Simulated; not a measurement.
**Run report: Y$_{3}$Ni, single-point calculation**

Y$_{3}$Ni (Pnma, 16 atoms in the cell), computed with DFT PBEsol, scalar-relativistic, plane waves, PAW, no spin polarisation.

The structure derives from a Materials Project entry. Figures and captions count atoms from 1; the log counts them from 0 in places.

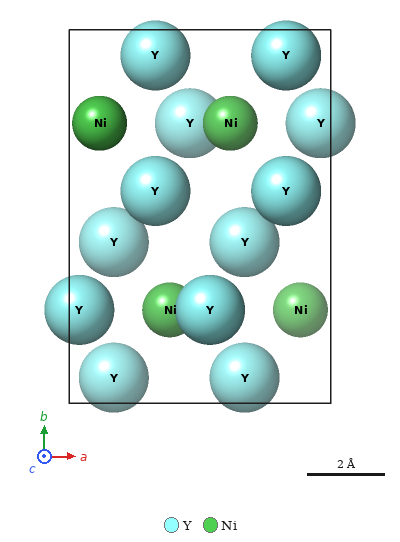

Figure 1. The input geometry (spheres-only view of the cell of the calculation, along the c axis).

## Input
```yaml
crystal:
  lattice:
    - [6.87259719, 0.0, 0.0]
    - [0.0, 9.81302953, 0.0]
    - [0.0, 0.0, 6.32817879]
  atoms:
    - { symbol: "Y", position: [0.67042151, 0.06850899, 0.3197775] }
    - { symbol: "Y", position: [0.17042151, 0.43149101, 0.1802225] }
    - { symbol: "Y", position: [0.32957849, 0.56850899, 0.6802225] }
    - { symbol: "Y", position: [0.82957849, 0.93149101, 0.8197775] }
    - { symbol: "Y", position: [0.32957849, 0.93149101, 0.6802225] }
    - { symbol: "Y", position: [0.82957849, 0.56850899, 0.8197775] }
    - { symbol: "Y", position: [0.67042151, 0.43149101, 0.3197775] }
    - { symbol: "Y", position: [0.17042151, 0.06850899, 0.1802225] }
    - { symbol: "Y", position: [0.53853033, 0.25, 0.85334609] }
    - { symbol: "Y", position: [0.03853033, 0.25, 0.64665391] }
    - { symbol: "Y", position: [0.46146967, 0.75, 0.14665391] }
    - { symbol: "Y", position: [0.96146967, 0.75, 0.35334609] }
    - { symbol: Ni, position: [0.8841, 0.25, 0.05635821] }
    - { symbol: Ni, position: [0.3841, 0.25, 0.44364179] }
    - { symbol: Ni, position: [0.1159, 0.75, 0.94364179] }
    - { symbol: Ni, position: [0.6159, 0.75, 0.55635821] }
basis:
  ecutwfc: 420
  fft_grid_basis: typed
kpoints:
  mp_grid: { grid: [6, 4, 6] }
hamiltonian:
  xc: pbesol
  pseudopotentials: { kind: paw }
scf:
  occupations: { method: gaussian, width: 0.05 }
output:
  forces: true
  stress: true
  eigenvalues: true
  bader: true
  write_density: true
  volumetric_format: npy
```

Run on 4 threads of Arm Neoverse N1, 98 GiB of memory available, shared host.

Launch command:
```bash
dft run input.yaml --threads 4 --pin off --max-ram 8192MiB --backend cpu --events-out ev --progress --plain --runs-dir out
```

## The program's output
```
Engine: dft, aarch64-unknown-linux-gnu
Pseudopotentials: kind: paw
Pseudopotential: Y, paw, valence charge 11, recommended cutoff 420 eV (normal), Y.paw
Pseudopotential: Ni, paw, valence charge 18, recommended cutoff 420 eV (normal), Ni.paw
Functional definition: PBEsol
  exchange = pbesol_x
  correlation = pbesol_c
Crystal: 16 atoms, lattice volume = 426.779 Å³
Basis set: ecut = 420 eV, 8395 PW (Γ), exchange–correlation on 96×144×90 points (8 copies of the dense FFT grid, shifted against one another)
Bands: 123, of which v1, the nominal top of the filled ones, is band 102 counted from 1 (101 counted from 0)
Symmetry: 8 space group operations
Space group: Pnma (ITA 62), of the structure as read, at distance tolerance 7.5e-5 Å
k-points: 48 of 144
Non-local potential: Y, projectors of the file, l = 0: 3, l = 1: 2, l = 2: 2, l = 3: 1
Non-local potential: Ni, projectors of the file, l = 0: 3, l = 1: 2, l = 2: 3, l = 3: 1
PAW form: soft (Blöchl's): semilocal exchange-correlation on the pseudo side does not see the compensation charge
PAW frozen core: Y, regenerated for the run's functional, and the local potential with it (the file was generated under x = pbe(κ = 0.804, μ = 0.2195149727645171), c = pbe(β = 0.06672455060314922))
PAW frozen core: Ni, regenerated for the run's functional, and the local potential with it (the file was generated under x = pbe(κ = 0.804, μ = 0.2195149727645171), c = pbe(β = 0.06672455060314922))
PAW one-centre angular grid: Y, 590 points (default); XC on 64 Gauss nodes
PAW one-centre angular grid: Ni, 590 points (default); XC on 64 Gauss nodes
Initial density: superposition of atomic densities (neutral atoms: chi_scale 0, normalization atom), corrected by the library's trained network
Initial wavefunctions: pseudopotential atomic-orbital guess
Functional: x = pbesol(κ = 0.804, μ = 0.12345679012345678), c = pbesol(β = 0.046)
SCF iter   1: F=—  HF=-68764.283296 eV  |F-HF|=—  |Δ(HF+E_count)|=         —  Δρ=1.13e-2  dr2=4.10e-1  ethr=1.77e-3  ⟨swp⟩=6.4  Hψ=21848  notcnv=0
preconditioner: auto → Kerker (q_TF=auto, 2.412 Å⁻¹)  [metal: Δε(μ)=0.013 eV  Ē_g=2.846 eV  σ=0.050 eV  W_gap=0.15  n_scr=106 (ndim 8)  ℏωp=15.7 eV  f_vac=0.000  D(μ)=17.21/eV (n_scr^D=132)]
SCF iter   2: F=—  HF=-68764.275704 eV  |F-HF|=—  |Δ(HF+E_count)|=   7.59e-3  Δρ=3.56e-3  dr2=5.11e-2  ethr=2.01e-4  ⟨swp⟩=2.0  Hψ=7221  notcnv=0  defer=623
SCF iter   3: F=—  HF=-68764.270956 eV  |F-HF|=—  |Δ(HF+E_count)|=   4.75e-3  Δρ=9.54e-4  dr2=5.98e-3  ethr=2.50e-5  ⟨swp⟩=2.0  Hψ=5600  notcnv=0  defer=623
SCF iter   4: F=—  HF=-68764.270107 eV  |F-HF|=—  |Δ(HF+E_count)|=   8.49e-4  Δρ=2.36e-4  dr2=4.06e-4  ethr=2.93e-6  ⟨swp⟩=2.0  Hψ=6642  notcnv=0  defer=623
SCF iter   5: F=—  HF=-68764.270021 eV  |F-HF|=—  |Δ(HF+E_count)|=   8.60e-5  Δρ=8.41e-5  dr2=1.98e-5  ethr=1.99e-7  ⟨swp⟩=2.0  Hψ=7110  notcnv=0  defer=623
SCF iter   6: F=—  HF=-68764.270045 eV  |F-HF|=—  |Δ(HF+E_count)|=   2.41e-5  Δρ=4.34e-5  dr2=5.67e-6  ethr=9.71e-9  ⟨swp⟩=2.1  Hψ=10172  notcnv=0  defer=623
SCF iter   7: F=—  HF=-68764.270045 eV  |F-HF|=—  |Δ(HF+E_count)|=   7.54e-9  Δρ=5.81e-6  dr2=1.45e-7  ethr=2.78e-9  ⟨swp⟩=2.0  Hψ=6087  notcnv=0  defer=623
SCF iter   8: F=-68764.270045 eV  HF=-68764.270045 eV  |F-HF|=3.56e-8  |Δ(HF+E_count)|=   3.22e-8  Δρ=3.78e-6  dr2=5.71e-8  ethr=4.90e-11  ⟨swp⟩=8.9  Hψ=25642  notcnv=0
SCF 1 converged in 8 iterations: F = -68764.270045 eV  dr2 = 5.71e-8
  greatest PAW one-centre occupation: 1.001 electrons in one spin orbital (limit 2), on the Ni atom at site 14 (counted from 0), in its partial waves of l = 1
```

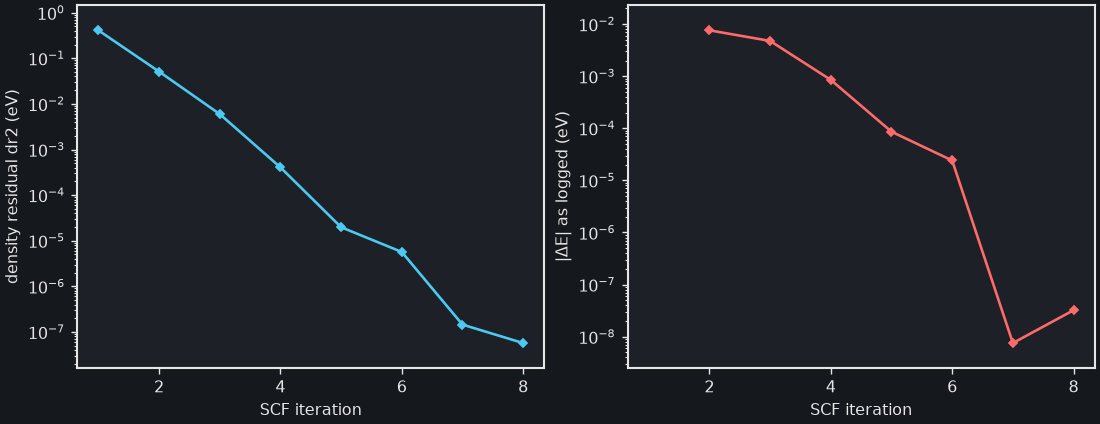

Figure 2. Convergence of the self-consistent field: density residual dr2 and size of the energy change against the SCF iteration. The residual falls at every step.

```
SCF converged after 8 iterations
Free energy (F): -68764.270045 eV
Harris-Foulkes:  -68764.270045 eV  (|F-HF|=3.56e-8)
Internal energy: -68764.249196 eV  (E = F + TS)
E sigma→0 (E₀):  -68764.259621 eV
Entropy (-TS):   -0.020849 eV (-1.303 meV/atom)
Fermi energy:    10.392129 eV
--- Per-component energies (eV) ---
  E_band       = -3000.373315
  E_kinetic    = 4793.218445
  E_local      = -28449.315296  (includes V_loc(G=0)·N_el)
  E_nonlocal   = 3170.629524
  E_hartree    = 11530.734647
  E_xc         = -2393.904658
  E_vxc        = -2809.187447  (∫ρ·V_xc dr)
  E_paw        = -39669.625961  (= ΣΔE_a)
  E_vpaw       = -2767.156084  (= ΣTr[D̂ρ^β])
  E_aug_tail   = 0.002000  (compensation charges beyond the density's cutoff)
  E_ewald      = -17748.562326
  E_core_change = 2.574429  (= ΣΔE_core)
  E_smearing   = -0.020849  (= −TS)
  E_closure    = -0.000000  (closes the sum)
  Σ components = -68764.270045   (vs F -68764.270045, Δ=0.00e0)
--- Forces (eV/Å), atoms counted from 1 ---
  atom   1  Y      0.07784311     0.07381977    -0.01638266
  atom   2  Y      0.07784311    -0.07381977     0.01638266
  atom   3  Y     -0.07784311     0.07381977     0.01638266
  atom   4  Y     -0.07784311    -0.07381977    -0.01638266
  atom   5  Y     -0.07784311    -0.07381977     0.01638266
  atom   6  Y     -0.07784311     0.07381977    -0.01638266
  atom   7  Y      0.07784311    -0.07381977    -0.01638266
  atom   8  Y      0.07784311     0.07381977     0.01638266
  atom   9  Y     -0.09085571    -0.00000000    -0.00492181
  atom  10  Y     -0.09085571     0.00000000     0.00492181
  atom  11  Y      0.09085571     0.00000000     0.00492181
  atom  12  Y      0.09085571    -0.00000000    -0.00492181
  atom  13  Ni     0.08119223     0.00000000     0.00973059
  atom  14  Ni     0.08119223    -0.00000000    -0.00973059
  atom  15  Ni    -0.08119223    -0.00000000    -0.00973059
  atom  16  Ni    -0.08119223     0.00000000     0.00973059
  max |Σ_I F_I| component: 4.16e-17 eV/Å
--- Stress (GPa, compression-positive) ---
       -2.573756      -0.000000       0.000000
       -0.000000      -3.369239      -0.000000
        0.000000      -0.000000      -2.547566
  P = ⅓ Tr σ = -2.8302 GPa (-28.302 kbar)
--- Band table (eV; the first three rows and the last of 48) ---
  k-point 0: bands = ["-92.4174", "-92.4174", "-92.4174", "-92.4174", "-53.0413", "-53.0413", "-53.0412", "-53.0412", "-52.9342", "-52.9342", "-52.9342", "-52.9342", "-52.9147", "-52.9147", "-52.9147", "-52.9147", "-32.0913", "-32.0582", "-32.0541", "-32.0409", "-32.0387", "-32.0361", "-32.0324", "-32.0299", "-32.0246", "-32.0208", "-32.0200", "-32.0129", "-12.3538", "-12.3361", "-12.3134", "-12.3050", "-12.2584", "-12.2563", "-12.2537", "-12.2419", "-12.2327", "-12.2212", "-12.2020", "-12.1851", "-12.1688", "-12.1508", "-12.1397", "-12.0917", "-12.0899", "-12.0726", "-12.0559", "-12.0436", "-12.0230", "-12.0074", "-11.9926", "-11.9862", "-11.9852", "-11.9704", "-11.9674", "-11.9567", "-11.9562", "-11.9352", "-11.9313", "-11.8978", "-11.8968", "-11.8811", "-11.8804", "-11.8684", "5.0143", "6.4634", "7.2964", "7.6031", "7.7183", "7.9651", "8.0156", "8.0569", "8.0623", "8.0896", "8.1135", "8.2369", "8.3249", "8.3543", "8.3605", "8.3716", "8.3732", "8.3756", "8.4038", "8.4339", "8.5110", "8.5276", "8.5449", "8.5496", "8.5552", "8.5810", "8.8980", "8.8990", "8.9891", "9.6404", "9.7759", "9.8836", "9.9383", "9.9865", "9.9976", "10.0458", "10.1829", "10.3204", "10.5067", "10.5163", "10.6057", "10.6374", "10.6694", "10.8325", "10.8717", "11.0205", "11.2182", "11.2526", "11.3711", "11.4042", "11.4358", "11.6993", "11.8297", "11.9236", "12.2437", "12.3412", "12.3756", "12.5474", "12.5937"]
  k-point 1: bands = ["-92.4174", "-92.4174", "-92.4174", "-92.4174", "-53.0413", "-53.0413", "-53.0412", "-53.0412", "-52.9342", "-52.9342", "-52.9342", "-52.9342", "-52.9147", "-52.9147", "-52.9147", "-52.9147", "-32.0883", "-32.0563", "-32.0534", "-32.0439", "-32.0400", "-32.0371", "-32.0317", "-32.0297", "-32.0276", "-32.0202", "-32.0192", "-32.0126", "-12.3416", "-12.3394", "-12.3190", "-12.3016", "-12.2776", "-12.2774", "-12.2675", "-12.2437", "-12.2136", "-12.2050", "-12.1957", "-12.1886", "-12.1812", "-12.1378", "-12.1212", "-12.0911", "-12.0904", "-12.0621", "-12.0503", "-12.0461", "-12.0217", "-12.0044", "-11.9861", "-11.9817", "-11.9767", "-11.9714", "-11.9615", "-11.9569", "-11.9523", "-11.9467", "-11.9346", "-11.9071", "-11.9003", "-11.8995", "-11.8850", "-11.8729", "5.1544", "6.5344", "7.3726", "7.4786", "7.5090", "7.9587", "7.9665", "8.0730", "8.0757", "8.1306", "8.1347", "8.1957", "8.3116", "8.3141", "8.3638", "8.3891", "8.4017", "8.4142", "8.4464", "8.4487", "8.5198", "8.5266", "8.5355", "8.5465", "8.5470", "8.6196", "8.8659", "8.9264", "8.9753", "9.3821", "9.5350", "9.5701", "9.9011", "10.1054", "10.1168", "10.2758", "10.2788", "10.3723", "10.4799", "10.5115", "10.6086", "10.6136", "10.7028", "10.8866", "10.9643", "10.9724", "11.2264", "11.3912", "11.3953", "11.4429", "11.4545", "11.6708", "11.8615", "11.9414", "12.1731", "12.1759", "12.2480", "12.4055", "12.5381"]
  k-point 2: bands = ["-92.4174", "-92.4174", "-92.4174", "-92.4174", "-53.0413", "-53.0413", "-53.0412", "-53.0412", "-52.9342", "-52.9342", "-52.9342", "-52.9342", "-52.9147", "-52.9147", "-52.9147", "-52.9147", "-32.0800", "-32.0560", "-32.0508", "-32.0491", "-32.0429", "-32.0362", "-32.0346", "-32.0325", "-32.0269", "-32.0207", "-32.0172", "-32.0131", "-12.3384", "-12.3383", "-12.3262", "-12.3049", "-12.2852", "-12.2827", "-12.2751", "-12.2464", "-12.2301", "-12.2295", "-12.2210", "-12.1476", "-12.1316", "-12.1291", "-12.0861", "-12.0810", "-12.0779", "-12.0637", "-12.0371", "-12.0354", "-12.0275", "-12.0042", "-11.9937", "-11.9873", "-11.9676", "-11.9658", "-11.9633", "-11.9611", "-11.9539", "-11.9440", "-11.9349", "-11.9257", "-11.9215", "-11.9102", "-11.8975", "-11.8859", "5.5550", "6.6952", "6.9158", "7.3028", "7.5890", "7.9458", "7.9653", "8.0633", "8.0731", "8.0883", "8.1297", "8.2463", "8.2815", "8.2907", "8.3508", "8.3565", "8.3828", "8.4275", "8.4564", "8.4728", "8.4847", "8.5423", "8.5626", "8.5881", "8.5921", "8.7863", "8.8223", "8.8972", "8.9941", "9.0358", "9.1784", "9.5685", "9.9321", "9.9432", "10.1506", "10.1563", "10.3193", "10.4153", "10.4677", "10.4939", "10.5949", "10.7481", "10.8785", "10.9881", "11.1429", "11.1871", "11.2059", "11.2674", "11.4304", "11.4668", "11.6354", "11.6793", "11.8427", "11.9565", "12.0259", "12.0767", "12.1910", "12.2719", "12.3834"]
  k-point 47: bands = ["-92.4174", "-92.4174", "-92.4174", "-92.4174", "-53.0412", "-53.0412", "-53.0412", "-53.0412", "-52.9342", "-52.9342", "-52.9342", "-52.9342", "-52.9147", "-52.9147", "-52.9147", "-52.9147", "-32.0514", "-32.0514", "-32.0514", "-32.0514", "-32.0427", "-32.0427", "-32.0427", "-32.0427", "-32.0210", "-32.0210", "-32.0210", "-32.0210", "-12.3009", "-12.3009", "-12.3009", "-12.3009", "-12.2242", "-12.2242", "-12.2242", "-12.2242", "-12.1862", "-12.1862", "-12.1862", "-12.1862", "-12.1375", "-12.1375", "-12.1375", "-12.1375", "-12.0562", "-12.0562", "-12.0562", "-12.0562", "-12.0079", "-12.0079", "-12.0079", "-12.0079", "-11.9879", "-11.9879", "-11.9879", "-11.9879", "-11.9661", "-11.9661", "-11.9661", "-11.9661", "-11.9159", "-11.9159", "-11.9159", "-11.9159", "6.8923", "6.8923", "6.8923", "6.8923", "7.7539", "7.7539", "7.7539", "7.7539", "8.0760", "8.0760", "8.0760", "8.0760", "8.3045", "8.3045", "8.3045", "8.3045", "8.3959", "8.3959", "8.3959", "8.3959", "8.4918", "8.4918", "8.4918", "8.4918", "8.6016", "8.6016", "8.6016", "8.6016", "9.2303", "9.2303", "9.2303", "9.2303", "9.9867", "9.9867", "9.9867", "9.9867", "10.4337", "10.4337", "10.4337", "10.4337", "10.8280", "10.8280", "10.8280", "10.8280", "11.2645", "11.2645", "11.2645", "11.2645", "11.6028", "11.6028", "11.6028", "11.6028", "11.8337", "11.8337", "11.8337", "11.8337", "12.3065", "12.3065", "12.3065"]
--- Bader charges: 16 sites ---
  site symbol  charge [e]  shift [e]
     0      Y      0.7169     0.0000
     1      Y      0.7169     0.0000
     2      Y      0.7169     0.0000
     3      Y      0.7169     0.0000
     4      Y      0.7169     0.0000
     5      Y      0.7169     0.0000
     6      Y      0.7168     0.0000
     7      Y      0.7169     0.0000
     8      Y      0.7929     0.0000
     9      Y      0.7928     0.0000
    10      Y      0.7929     0.0000
    11      Y      0.7928     0.0000
    12     Ni     -2.2267     0.0000
    13     Ni     -2.2266     0.0000
    14     Ni     -2.2267     0.0000
    15     Ni     -2.2267     0.0000
  estimated error of the sums over rays = 6.7e-4 e
```

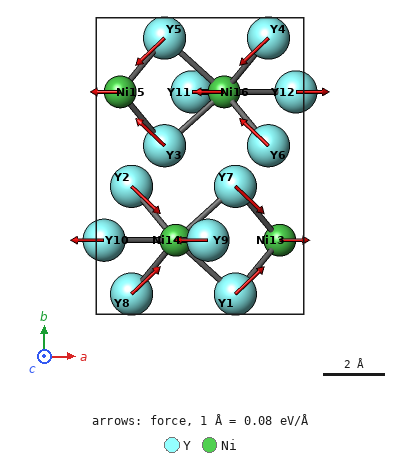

Figure 3. Forces on the atoms as red arrows (ball-and-stick view of the cell of the calculation, along the c axis; atoms are numbered from 1 in the order of the input). The largest act on Y1, Y2, Y3, Y4, Y5, Y6 and 2 more (0.11 eV/Å); Y9, Y10, Y11, Y12 (0.09 eV/Å); all 4 Ni atoms (0.08 eV/Å). The geometry is not a stationary point of this energy.

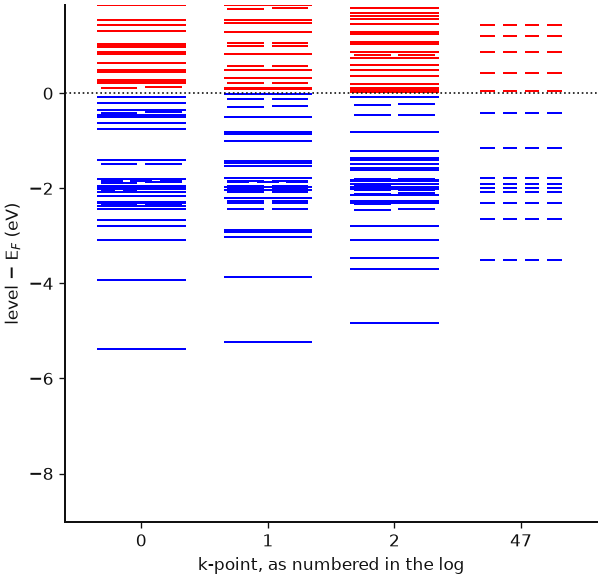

Figure 4. Kohn–Sham levels near the Fermi level (dotted) at the few k-points that the log prints; levels within 0.02 eV of each other stand side by side. The system is metallic on the full mesh.

## Key numbers

- outcome: converged
- space group (tolerance 0.01 Å): Pnma (62)
- electrons treated: 204
- free energy: −68764.2700 eV
- Fermi energy: 10.392 eV
- gap on the k-point mesh: none (metallic)
- pressure: −2.83 GPa
- largest force (length of the vector): 0.109 eV/Å
- wall time: 1.9 min (CPU time 7.5 min)
- peak memory: 2.3 GiB

## Remarks

The run has no spin polarisation, so a magnetic state may lie lower.
